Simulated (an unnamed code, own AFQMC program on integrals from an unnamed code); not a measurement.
# CN (doublet): quantum Monte Carlo beside coupled cluster at distance N1–C2 = 1.438 Å, 6-31G

Aim: compute CN (doublet) with auxiliary-field quantum Monte Carlo on the same integrals as coupled cluster, and set the energies side by side.

Method: 6-31G, frozen cores; program: unnamed code, Gaussian basis, and an in-house AFQMC program on its integrals; all values are calculated.

Plan: Full CI; PBE (unrestricted); r2SCAN (unrestricted); PBE0 (unrestricted); B3LYP (unrestricted); wB97M-V (unrestricted); B2PLYP (unrestricted); CCSD(T) on UHF; Full CI; Full CI (quartet); CCSDT(Q) on UHF; CCSDTQ on UHF; Phaseless AFQMC, CISD trial on UHF; Phaseless AFQMC, single-determinant trial on UHF; Free-projection AFQMC, CISD trial on UHF; Phaseless AFQMC, first-order trial on UHF; Phaseless AFQMC, single-determinant trial on UHF; CCSD(T) on ROHF; Full CI; CCSDT(Q) on ROHF; CCSDTQ on ROHF; Phaseless AFQMC, CISD trial on ROHF; Phaseless AFQMC, single-determinant trial on ROHF; Phaseless AFQMC, first-order trial on ROHF.

10 further runs of the same task are left out: 2 for a known fault of the program, 8 that didn't finish.

**1. The geometry**

The geometry derives from a PBE0/def2-TZVP stationary point (not a proven minimum). One bond is set to the value named and the two fragments are kept rigid.

2 atoms, charge 0, spin multiplicity 2.

Atoms are counted from 1 here; the program's logs count them from 0.

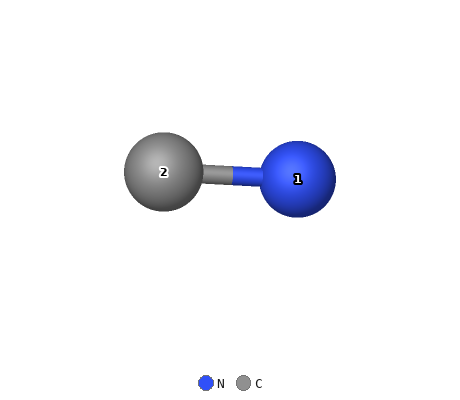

The geometry (nitrogen blue, carbon grey); atoms are numbered from 1 in the order of the file.

**2. Full CI**

Contents of in.yaml:

```yaml
crystal:
  periodic: [false, false, false]
  atoms:
    - {symbol: N, position_ang: [0.000000, 0.000000, 0.000000]}
    - {symbol: C, position_ang: [0.000000, 0.000000, 1.438000]}
basis:
  gaussian: {orbitals: 6-31G}
magnetization: {spin_polarized: false, initial_magnetization: 1}
correlation: {method: fci, electrons: outside_noble_gas}
```

On the command line:

```bash
$ dft run in.yaml --threads 1 --pin off --events-out ev --progress --plain --max-ram 16896MiB --backend cuda --devices 0, --max-vram 18GiB
```

Output, shortened:

```text
Functional definition: HF
  name "HF"
  cite "Fock, Z. Phys. 61, 126 (1930) doi:10.1007/BF01340294"
  parent pbe
[...]
407 factors; integrals over basis functions are off by at most 4.0e-8 eV
[...]
mean field -2505.60663986 eV, -92.0793456538 hartree, gradient 8.9e-6 eV, S^2 0.750000; 10 other end points of the search recorded, 0 dependent functions left out
[...]
determinant -2505.60663986 eV, -92.0793456538 hartree, with singles and doubles -2510.96686001 eV, -92.2763301109 hartree
determinant -2504.35415634 eV, -92.0333177333 hartree, with singles and doubles -2511.41639969 eV, -92.2928503895 hartree
determinant -2505.60663986 eV, -92.0793456538 hartree, with singles and doubles -2510.96776272 eV, -92.2763632848 hartree
determinant -2504.35415634 eV, -92.0333177333 hartree, with singles and doubles -2511.40810159 eV, -92.2925454398 hartree
unrestricted determinant -2506.28230351 eV, -92.1041758349 hartree, S^2 1.5511
2 core orbitals not correlated: weight in the atoms' cores, before any rotation towards them, 1.000 or more for the frozen orbitals, at most 0.000 for the correlated occupied ones
reference -2505.60663986 eV, -92.0793456538 hartree; 5, 4 occupied and 11, 12 virtual orbitals, 407 factors
state -2512.03227023 eV, -92.3154832142 hartree
2 core orbitals not correlated: weight in the atoms' cores, before any rotation towards them, 1.000 or more for the frozen orbitals, at most 0.000 for the correlated occupied ones
state -2512.03329489 eV, -92.3155208698 hartree
Total energy: -2512.03329489 eV, -92.3155208698 hartree
```

It took 47 s on 1 × NVIDIA H100 80GB HBM3 with 1 thread of AMD EPYC 7R13 (Zen 3), shared host; peak host memory 1.5 GiB.

From the report: 1,989,600 determinants, symmetry A1.

**3. PBE (unrestricted)**

Contents of in.yaml:

```yaml
crystal:
  periodic: [false, false, false]
  atoms:
    - {symbol: N, position_ang: [0.000000, 0.000000, 0.000000]}
    - {symbol: C, position_ang: [0.000000, 0.000000, 1.438000]}
basis:
  gaussian: {orbitals: 6-31G}
magnetization: {spin_polarized: true, initial_magnetization: 1}
hamiltonian: {xc: {name: PBE}}
output: {orbitals: {seedname: orbitals}}
```

On the command line:

```bash
$ dft run in.yaml --threads 1 --pin off --events-out ev --progress --plain --max-ram 5632MiB --backend cpu
```

Output, shortened:

```text
Functional definition: PBE
  name "PBE"
  cite "Perdew, Burke & Ernzerhof, Phys. Rev. Lett. 77, 3865 (1996) doi:10.1103/PhysRevLett.77.3865"
  parent pbe
[...]
259 factors; integrals over basis functions are off by at most 2.0e-4 eV
[...]
mean field -2517.49774861 eV, -92.5163358402 hartree, gradient 1.1e-5 eV, S^2 0.756778; 6 other end points of the search recorded, 0 dependent functions left out
reference -2517.49775998 eV, -92.5163362580 hartree; 7, 6 occupied and 11, 12 virtual orbitals, 259 factors
Total energy: -2517.49775998 eV, -92.5163362580 hartree
```

Wall time 0.42 s (1 thread of AMD EPYC 7R13 (Zen 3), shared host); peak memory 1.5 GiB.

From the report: ⟨S²⟩ of the determinant 0.757 (pure doublet: 0.75).

**4. r2SCAN (unrestricted)**

in.yaml: that of step 3 with these lines changed.

```diff
@@ -8,3 +8,2 @@
 magnetization: {spin_polarized: true, initial_magnetization: 1}
-hamiltonian: {xc: {name: PBE}}
-output: {orbitals: {seedname: orbitals}}
+hamiltonian: {xc: {name: r2SCAN}}
```

The command is unchanged.

Output, shortened:

```text
Functional definition: r2SCAN
  name "r2SCAN"
  cite "Furness, Kaplan, Ning, Perdew & Sun, J. Phys. Chem. Lett. 11, 8208 (2020) doi:10.1021/acs.jpclett.0c02405"
  cite "Furness, Kaplan, Ning, Perdew & Sun, J. Phys. Chem. Lett. 11, 9248 (2020) doi:10.1021/acs.jpclett.0c03077"
  parent r2scan
[...]
259 factors; integrals over basis functions are off by at most 2.0e-4 eV
[...]
mean field -2518.74616386 eV, -92.5622142542 hartree, gradient 6.1e-6 eV, S^2 0.805975; 6 other end points of the search recorded, 0 dependent functions left out
reference -2518.74616717 eV, -92.5622143762 hartree; 7, 6 occupied and 11, 12 virtual orbitals, 259 factors
Total energy: -2518.74616717 eV, -92.5622143762 hartree
```

It took 1.1 s on 1 thread of AMD EPYC 7R13 (Zen 3), shared host; peak memory 1.5 GiB.

From the report: ⟨S²⟩ of the determinant 0.806 (pure doublet: 0.75).

**5. PBE0 (unrestricted)**

in.yaml: that of step 4 with these lines changed.

```diff
@@ -8,2 +8,3 @@
 magnetization: {spin_polarized: true, initial_magnetization: 1}
-hamiltonian: {xc: {name: r2SCAN}}
+hamiltonian: {xc: {name: PBE0}}
+output: {orbitals: {seedname: orbitals}}
```

Same command.

Output, shortened:

```text
Functional definition: PBE0
  name "PBE0"
  cite "Adamo & Barone, J. Chem. Phys. 110, 6158 (1999) doi:10.1063/1.478522"
  cite "Perdew, Burke & Ernzerhof, Phys. Rev. Lett. 77, 3865 (1996) doi:10.1103/PhysRevLett.77.3865"
  parent pbe
[...]
259 factors; integrals over basis functions are off by at most 2.0e-4 eV
[...]
mean field -2516.85045917 eV, -92.4925483921 hartree, gradient 2.2e-6 eV, S^2 0.800791; 7 other end points of the search recorded, 0 dependent functions left out
reference -2516.85046782 eV, -92.4925487098 hartree; 7, 6 occupied and 11, 12 virtual orbitals, 259 factors
Total energy: -2516.85046782 eV, -92.4925487098 hartree
```

Wall time 0.57 s (1 thread of AMD EPYC 7R13 (Zen 3), shared host); peak memory 1.5 GiB.

From the report: ⟨S²⟩ of the determinant 0.801 (pure doublet: 0.75).

**6. B3LYP (unrestricted)**

in.yaml: that of step 5 with these lines changed.

```diff
@@ -8,3 +8,2 @@
 magnetization: {spin_polarized: true, initial_magnetization: 1}
-hamiltonian: {xc: {name: PBE0}}
-output: {orbitals: {seedname: orbitals}}
+hamiltonian: {xc: {name: B3LYP}}
```

The command is unchanged.

Output, shortened:

```text
Functional definition: B3LYP
  name "B3LYP"
  cite "Stephens, Devlin, Chabalowski & Frisch, J. Phys. Chem. 98, 11623 (1994) doi:10.1021/j100096a001"
  cite "Becke, Phys. Rev. A 38, 3098 (1988) doi:10.1103/PhysRevA.38.3098"
  cite "Lee, Yang & Parr, Phys. Rev. B 37, 785 (1988) doi:10.1103/PhysRevB.37.785"
  cite "Vosko, Wilk & Nusair, Can. J. Phys. 58, 1200 (1980) doi:10.1139/p80-159"
[...]
259 factors; integrals over basis functions are off by at most 2.0e-4 eV
[...]
mean field -2520.05994581 eV, -92.6104948504 hartree, gradient 2.8e-6 eV, S^2 0.781226; 6 other end points of the search recorded, 0 dependent functions left out
reference -2520.06005753 eV, -92.6104989561 hartree; 7, 6 occupied and 11, 12 virtual orbitals, 259 factors
Total energy: -2520.06005753 eV, -92.6104989561 hartree
```

Wall time 0.69 s (1 thread of AMD EPYC 7R13 (Zen 3), shared host); peak memory 1.5 GiB.

From the report: ⟨S²⟩ of the determinant 0.781 (pure doublet: 0.75).

**7. wB97M-V (unrestricted)**

in.yaml: that of step 6 with these lines changed.

```diff
@@ -8,2 +8,3 @@
 magnetization: {spin_polarized: true, initial_magnetization: 1}
-hamiltonian: {xc: {name: B3LYP}}
+hamiltonian: {xc: {name: wB97M-V}}
+output: {orbitals: {seedname: orbitals}}
```

Launched as before.

Output, shortened:

```text
Functional definition: wB97M-V
  name "wB97M-V"
  cite "Mardirossian & Head-Gordon, J. Chem. Phys. 144, 214110 (2016) doi:10.1063/1.4952647"
  cite "Becke, J. Chem. Phys. 107, 8554 (1997) doi:10.1063/1.475007"
  cite "Vydrov & Van Voorhis, J. Chem. Phys. 133, 244103 (2010) doi:10.1063/1.3521275"
  # Of w^i u^j: cxij and so on, Table III.
[...]
  gx(w, u) = 1 - cx + cx01*u + cx10*w
[...]
259 factors; integrals over basis functions are off by at most 2.0e-4 eV
78 factors; integrals over basis functions are off by at most 2.5e-6 eV
[...]
mean field -2519.21808266 eV, -92.5795569504 hartree, gradient 3.6e-6 eV, S^2 0.762592; 5 other end points of the search recorded, 0 dependent functions left out
reference -2519.21809754 eV, -92.5795574972 hartree; 7, 6 occupied and 11, 12 virtual orbitals, 259 factors
Total energy: -2519.21809754 eV, -92.5795574972 hartree
```

Run time: 2.3 s. Hardware: 1 thread of AMD EPYC 7R13 (Zen 3), shared host; peak memory 1.5 GiB.

From the report: ⟨S²⟩ of the determinant 0.763 (pure doublet: 0.75).

**8. B2PLYP (unrestricted)**

in.yaml: that of step 7 with these lines changed.

```diff
@@ -8,3 +8,3 @@
 magnetization: {spin_polarized: true, initial_magnetization: 1}
-hamiltonian: {xc: {name: wB97M-V}}
-output: {orbitals: {seedname: orbitals}}
+hamiltonian: {xc: {name: B2PLYP}}
+correlation: {electrons: outside_noble_gas}
```

Same command.

Output, shortened:

```text
Functional definition: B2PLYP
  name "B2PLYP"
  cite "Grimme, J. Chem. Phys. 124, 034108 (2006) doi:10.1063/1.2148954"
  cite "Becke, Phys. Rev. A 38, 3098 (1988) doi:10.1103/PhysRevA.38.3098"
  cite "Lee, Yang & Parr, Phys. Rev. B 37, 785 (1988) doi:10.1103/PhysRevB.37.785"
[...]
259 factors; integrals over basis functions are off by at most 2.0e-4 eV
[...]
mean field -2515.17052476 eV, -92.4308119411 hartree, gradient 1.4e-6 eV, S^2 0.970622; 5 other end points of the search recorded, 0 dependent functions left out
2 core orbitals not correlated: weight in the atoms' cores, before any rotation towards them, 1.000 or more for the frozen orbitals, at most 0.000 for the correlated occupied ones
reference -2515.17059864 eV, -92.4308146562 hartree; 5, 4 occupied and 11, 12 virtual orbitals, 259 factors
second order -6.39192179 eV of doubles, -0.00000000 eV of singles
Total energy: -2516.89641752 eV, -92.4942373304 hartree
```

It took 0.72 s on 1 thread of AMD EPYC 7R13 (Zen 3), shared host; peak memory 1.5 GiB.

From the report: ⟨S²⟩ of the determinant 0.971 (pure doublet: 0.75).

**9. CCSD(T) on UHF**

in.yaml: that of step 8 with these lines changed.

```diff
@@ -8,3 +8,2 @@
 magnetization: {spin_polarized: true, initial_magnetization: 1}
-hamiltonian: {xc: {name: B2PLYP}}
-correlation: {electrons: outside_noble_gas}
+correlation: {method: ccsd_t, electrons: outside_noble_gas, hamiltonian_folder: ham}
```

On the command line:

```bash
$ dft run in.yaml --threads 1 --pin off --events-out ev --progress --plain --max-ram 16896MiB --backend cuda --devices 0, --max-vram 18GiB
```

Output, shortened:

```text
Functional definition: HF
  name "HF"
  cite "Fock, Z. Phys. 61, 126 (1930) doi:10.1007/BF01340294"
  parent pbe
[...]
259 factors; integrals over basis functions are off by at most 2.0e-4 eV
[...]
mean field -2506.67394673 eV, -92.1185684576 hartree, gradient 8.1e-6 eV, S^2 2.144112; 21 other end points of the search recorded, 0 dependent functions left out
determinant -2506.67394673 eV, -92.1185684576 hartree, with singles and doubles -2511.42517508 eV, -92.2931728791 hartree
[...]
reference -2506.67394673 eV, -92.1185684576 hartree; 5, 4 occupied and 11, 12 virtual orbitals, 259 factors
second order -2.97931366 eV of doubles, -0.00000000 eV of singles
cycle   1  -4.84291973 eV  change    3.6e-7 eV  update   2.5e-6
perturbative correction -0.24021765 eV, -0.0088278356 hartree
WARN: the results are in doubt because among natural orbitals full CI differs from the method by -0.148 eV
Total energy: -2511.75708410 eV, -92.3053703107 hartree
In doubt: among natural orbitals full CI differs from the method by -0.148 eV
```

It took 33 s on 1 × NVIDIA H100 80GB HBM3 with 1 thread of AMD EPYC 7R13 (Zen 3), shared host; peak host memory 1.5 GiB.

From the report: ⟨S²⟩ of the determinant 2.144 (pure doublet: 0.75); correlation -5.0831 eV; T1 0.140; largest double amplitude 0.20. The determinant is far from a pure spin state, so its energy mixes those of several spin states (harmless only where they are near-degenerate, as at dissociation). The program marks this result as in doubt; its last lines say why.

This run also writes the integrals to the folder ham.

**10. Full CI**

Contents of in.yaml:

```yaml
hamiltonian:
  integrals:
    folder: ../ham
correlation: {method: fci}
```

Same command.

Output:

```text
Functional definition: HF
  name "HF"
  cite "Fock, Z. Phys. 61, 126 (1930) doi:10.1007/BF01340294"
  parent pbe
  exchange = exact_x
  correlation = 0
reference -2506.67394673 eV, -92.1185684576 hartree; 5, 4 occupied and 11, 12 virtual orbitals, 259 factors
state -2512.03123217 eV, -92.3154450665 hartree
Total energy: -2512.03123217 eV, -92.3154450665 hartree
```

It took 19 s on 1 × NVIDIA H100 80GB HBM3 with 1 thread of AMD EPYC 7R13 (Zen 3), shared host; peak host memory 1.5 GiB.

From the report: 1,989,600 determinants.

**11. Full CI (quartet)**

Contents of in.yaml:

```yaml
crystal:
  periodic: [false, false, false]
  atoms:
    - {symbol: N, position_ang: [0.000000, 0.000000, 0.000000]}
    - {symbol: C, position_ang: [0.000000, 0.000000, 1.438000]}
basis:
  gaussian: {orbitals: 6-31G}
magnetization: {spin_polarized: false, initial_magnetization: 3}
correlation: {method: fci, electrons: outside_noble_gas}
```

Launched as before.

Output, shortened:

```text
Functional definition: HF
  name "HF"
  cite "Fock, Z. Phys. 61, 126 (1930) doi:10.1007/BF01340294"
  parent pbe
[...]
407 factors; integrals over basis functions are off by at most 4.0e-8 eV
[...]
mean field -2504.07922813 eV, -92.0232143078 hartree, gradient 2.1e-6 eV, S^2 3.750000; 11 other end points of the search recorded, 0 dependent functions left out
[...]
reference -2504.07922813 eV, -92.0232143078 hartree; 6, 3 occupied and 10, 13 virtual orbitals, 407 factors
state -2509.17721571 eV, -92.2105618959 hartree
2 core orbitals not correlated: weight in the atoms' cores, before any rotation towards them, 1.000 or more for the frozen orbitals, at most 0.000 for the correlated occupied ones
state -2509.17870508 eV, -92.2106166293 hartree
Total energy: -2509.17870508 eV, -92.2106166293 hartree
```

Wall time 41 s (1 × NVIDIA H100 80GB HBM3 with 1 thread of AMD EPYC 7R13 (Zen 3), shared host); peak host memory 1.5 GiB.

From the report: 1,120,064 determinants, symmetry A1.

(Part 1 of 3 ends here.)
